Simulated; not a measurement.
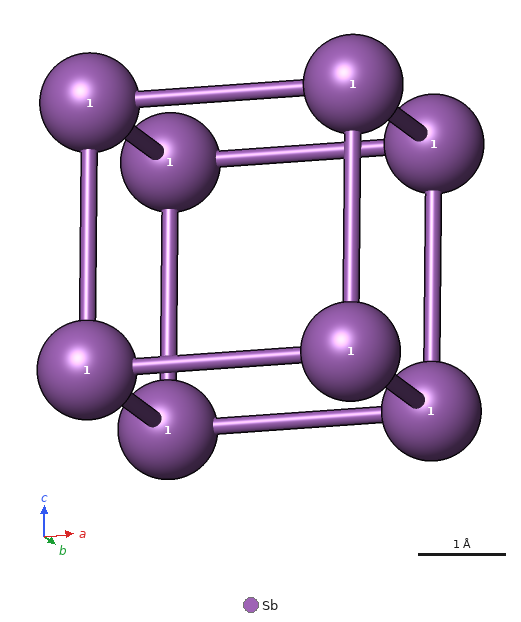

Fig. 1: The structure as given in the input (ball-and-stick view of the cell of the calculation, seen at an oblique angle; atoms are numbered from 1 in the order of the input).

**Field-gradient calculation of Sb**

The run: field-gradient calculation of Sb (1 atom in the cell). Method and program: DFT, PBE, PAW with the program's default frozen-core files, scalar-relativistic, no spin polarisation.

The structure derives from an entry of the Crystallography Open Database. It belongs to a series of runs on one base structure; here: equal xy, yz and zx shear strains of +1 %, PAW files. Figures and captions count atoms from 1; the log counts them from 0 in places.

### Log
```
Sb: output.efg is read without spin–orbit coupling, which moves field gradients at and beside such atoms by some per cent and up to a factor of two; PAW files take it under magnetization.noncollinear and magnetization.spin_orbit
Engine: dft, aarch64-unknown-linux-gnu
Pseudopotentials: kind: paw
Pseudopotential: Sb, paw, valence charge 15, recommended cutoff 420 eV (normal), Sb.paw
Functional definition: PBE
  parameter kappa = 0.804
  parameter beta = 0.06672455060314922
  exchange = pbe_x(kappa = kappa, mu = beta*pi^2/3)
  correlation = pbe_c(beta = beta)
Crystal: 1 atoms, lattice volume = 31.552 Å³
Basis set: ecut = 420 eV, 619 PW (Γ), exchange–correlation on 48×48×48 points (8 copies of the dense FFT grid, shifted against one another)
Bands: 12, of which v1, the nominal top of the filled ones, is band 8 counted from 1 (7 counted from 0)
Symmetry: 12 space group operations
Space group: R-3m (ITA 166), of the structure as read, at distance tolerance 3.2e-5 Å
k-points: 231 of 2197
Non-local potential: Sb, projectors of the file, l = 0: 2, l = 1: 2, l = 2: 2, l = 3: 2
PAW form: soft (Blöchl's): semilocal exchange-correlation on the pseudo side does not see the compensation charge
PAW one-centre angular grid: Sb, 590 points (default); XC on 64 Gauss nodes
Initial density: superposition of atomic densities (neutral atoms: chi_scale 0, normalization atom), corrected by the library's trained network
Initial wavefunctions: pseudopotential atomic-orbital guess
Functional: x = pbe(κ = 0.804, μ = 0.2195149727645171), c = pbe(β = 0.06672455060314922)
SCF iter   1: F=—  HF=-6484.442330 eV  |F-HF|=—  |Δ(HF+E_count)|=         —  Δρ=5.15e-4  dr2=3.74e-5  ethr=1.77e-3  ⟨swp⟩=5.8  Hψ=16450  notcnv=0
preconditioner: auto → none  [metal: Δε(μ)=0.021 eV  Ē_g=11.868 eV  σ=0.050 eV  W_gap=0.11  n_scr=6 (ndim 8)  ℏωp=14.8 eV  f_vac=0.004  D(μ)=0.36/eV (n_scr^D=0)  sad-step TF]
SCF iter   2: F=—  HF=-6484.441471 eV  |F-HF|=—  |Δ(HF+E_count)|=   8.59e-4  Δρ=2.63e-4  dr2=1.70e-5  ethr=2.49e-7  ⟨swp⟩=2.9  Hψ=6882  notcnv=0  defer=2
SCF iter   3: F=—  HF=-6484.441499 eV  |F-HF|=—  |Δ(HF+E_count)|=   2.84e-5  Δρ=1.24e-4  dr2=2.84e-6  ethr=1.13e-7  ⟨swp⟩=2.0  Hψ=4460  notcnv=0  defer=2
SCF iter   4: F=—  HF=-6484.441502 eV  |F-HF|=—  |Δ(HF+E_count)|=   2.77e-6  Δρ=5.13e-5  dr2=5.87e-7  ethr=1.89e-8  ⟨swp⟩=2.0  Hψ=3257  notcnv=0  defer=2
iter 5 did not close the SCF: its close was put off for the readings that it lacked (scf_convergence_deferred on its scf_iter line)
SCF iter   5: F=-6484.441502 eV  HF=-6484.441502 eV  |F-HF|=2.60e-9  |Δ(HF+E_count)|=   3.35e-7  Δρ=4.58e-6  dr2=3.15e-9  ethr=3.92e-9  ⟨swp⟩=2.0  Hψ=4443  notcnv=0  defer=2
SCF iter   6: F=-6484.441502 eV  HF=-6484.441502 eV  |F-HF|=1.27e-11  |Δ(HF+E_count)|=  4.28e-10  Δρ=4.00e-7  dr2=3.61e-11  ethr=2.10e-11  ⟨swp⟩=6.7  Hψ=15706  notcnv=0
SCF 1 converged in 6 iterations: F = -6484.441502 eV  dr2 = 3.61e-11
  greatest PAW one-centre occupation: 0.996 electrons in one spin orbital (limit 2), on the Sb atom at site 0 (counted from 0), in its partial waves of l = 2
SCF converged after 6 iterations
Free energy (F): -6484.441502 eV
Harris-Foulkes:  -6484.441502 eV  (|F-HF|=1.27e-11)
Internal energy: -6484.438557 eV  (E = F + TS)
E sigma→0 (E₀):  -6484.440029 eV
Entropy (-TS):   -0.002944 eV (-2.944 meV/atom)
Fermi energy:    9.190684 eV
--- Per-component energies (eV) ---
  E_band       = -178.247248
  E_kinetic    = 205.744599
  E_local      = -1612.533959  (includes V_loc(G=0)·N_el)
  E_nonlocal   = 361.828200
  E_hartree    = 728.068424
  E_xc         = -137.942343
  E_vxc        = -95.568868  (∫ρ·V_xc dr)
  E_paw        = -4575.013929  (= ΣΔE_a)
  E_vpaw       = -493.853773  (= ΣTr[D̂ρ^β])
  E_aug_tail   = -0.000002  (compensation charges beyond the density's cutoff)
  E_ewald      = -1454.589547
  E_smearing   = -0.002944  (= −TS)
  E_closure    = -0.000000  (closes the sum)
  Σ components = -6484.441502   (vs F -6484.441502, Δ=0.00e0)
--- Forces (eV/Å), atoms counted from 1 ---
  atom   1  Sb    -0.00000000     0.00000000     0.00000000
  max |Σ_I F_I| component: 3.29e-32 eV/Å
--- Stress (GPa, compression-positive) ---
       -2.503222      -0.149761      -0.149761
       -0.149761      -2.503222      -0.149761
       -0.149761      -0.149761      -2.503222
  P = ⅓ Tr σ = -2.5032 GPa (-25.032 kbar)
--- PAW observables at the nuclei: V_zz in 10²¹ V/m², potentials from the cell's mean, atoms counted from 1 ---
  atom   1  Sb V_zz =    +0.777661   η = 0.0000   by run symmetry: allowed
            electrostatic potential = -8408.932252 V   contact ρ = 1350127.050751 e/Å³
--- Band table (eV; the first three rows and the last of 231) ---
  k-point 0: bands = ["-19.9919", "-19.9919", "-19.8498", "-19.8484", "-19.8484", "-2.8360", "12.2380", "12.2380", "12.3058", "16.1795", "16.1795", "17.0541"]
  k-point 1: bands = ["-19.9916", "-19.9844", "-19.8516", "-19.8505", "-19.8486", "-2.7552", "11.2662", "12.3162", "12.3621", "16.2496", "16.6883", "17.7599"]
  k-point 2: bands = ["-19.9907", "-19.9638", "-19.8573", "-19.8563", "-19.8482", "-2.5156", "9.4981", "12.5436", "12.5891", "16.4589", "17.0190", "19.8493"]
  k-point 230: bands = ["-19.9255", "-19.9229", "-19.9229", "-19.7884", "-19.7883", "4.0231", "7.5461", "7.6923", "7.8113", "14.0372", "14.1361", "14.2842"]
```

### File rho_z.tsv
```
# z_ang	rho[e/angstrom^3]
# format = dft-planar-average/11
# lattice	3.160000000	0.015800000	0.015800000
# lattice	0.015800000	3.160000000	0.015800000
# lattice	0.015800000	0.015800000	3.160000000
# sites	1
# site	51	0.000000000	0.000000000	0.000000000
0.000000	1.502129e0
0.131670	1.381782e0
0.263340	1.087275e0
0.395010	7.584227e-1
0.526680	4.998472e-1
0.658350	3.352801e-1
0.790020	2.386524e-1
0.921690	1.792029e-1
1.053360	1.395071e-1
1.185030	1.124901e-1
1.316700	9.503304e-2
1.448370	8.524378e-2
1.580039	8.208477e-2
1.711709	8.524378e-2
1.843379	9.503304e-2
1.975049	1.124901e-1
2.106719	1.395071e-1
2.238389	1.792029e-1
2.370059	2.386524e-1
2.501729	3.352801e-1
2.633399	4.998472e-1
2.765069	7.584227e-1
2.896739	1.087275e0
3.028409	1.381782e0
```

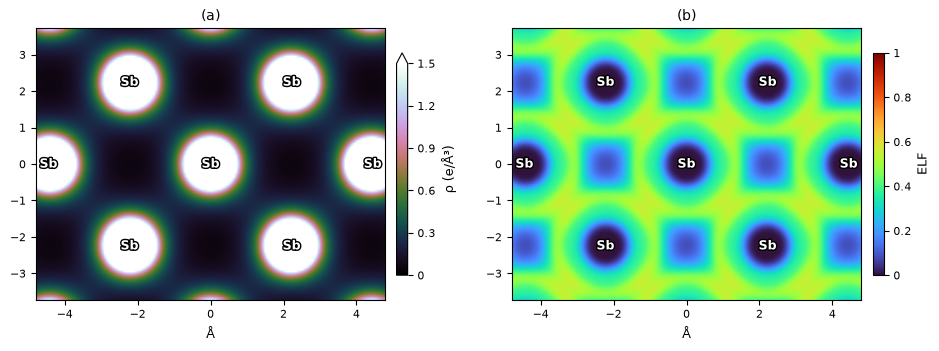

Fig. 2: (a) valence charge density (pseudo); (b) electron localisation function on the (101) plane of the conventional cell. Atoms in the plane: Sb. Sb–Sb (3.16 Å): the density is about 0.23 e/Å³ at the midpoint; the ELF is about 0.55 at the midpoint, which marks nearly free electrons, as in a simple metal. Away from the nuclei the density in this plane falls to 0.06 e/Å³ at its lowest. Core electrons are frozen (PAW), so the fields are smoothed inside the atomic spheres.

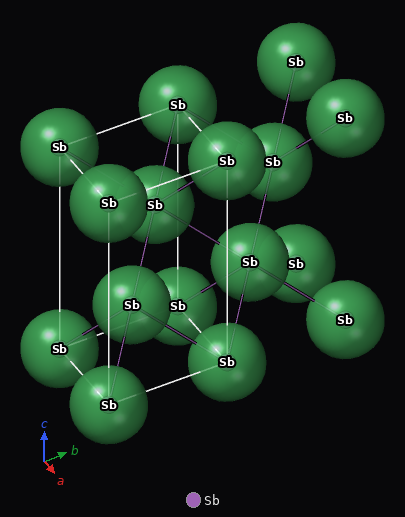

Fig. 3: Isosurface of the valence charge density (pseudo) at 0.5 e/Å³ (green), seen at an oblique angle. Sticks mark near contacts. The outline is the cell set on symmetry axes. At this value the density breaks into separate islands; it holds about 75 % of the electrons treated as valence (semicore included). It is pinched off along the Sb–Sb (3.16 Å) contacts. On the grid the lowest density along these lines, outside the cores, is 0.23 e/Å³ (Sb–Sb, 3.16 Å).

This output came from the following input.

### Input
```yaml
crystal:
  lattice:
    - [3.16, 0.0158, 0.0158]
    - [0.0158, 3.16, 0.0158]
    - [0.0158, 0.0158, 3.16]
  atoms:
    - { symbol: Sb, position: [0.0, 0.0, 0.0] }
kpoints:
  mp_grid: { grid: [13, 13, 13] }
scf:
  occupations: { method: fermi_dirac, width: 0.05 }
hamiltonian:
  xc: pbe
  pseudopotentials: { kind: paw }
output:
  forces: true
  stress: true
  eigenvalues: true
  efg: { contact_densities: true }
  write_density: true
  write_potential: true
  elf: true
  volumetric_format: npy
```

Launch command:
```bash
dft run input.yaml --threads 1 --pin off --max-ram 3072MiB --backend cpu --events-out ev --progress --plain --runs-dir out
```

### Key numbers

- outcome: converged
- space group (tolerance 0.01 Å): R-3m (166)
- electrons treated: 15
- free energy: −6484.4415 eV
- Fermi energy: 9.191 eV
- pressure: −2.50 GPa
- field gradient V_zz (10²¹ V/m²): Sb 0.78
- largest force (length of the vector): under 0.001 eV/Å
- hardware: 1 thread of Arm Neoverse N1, 54 GiB of memory available, shared host
- wall time: 13 s
- peak memory: 0.39 GiB

### Notes

Warnings of the run: the field gradients leave out spin–orbit coupling.
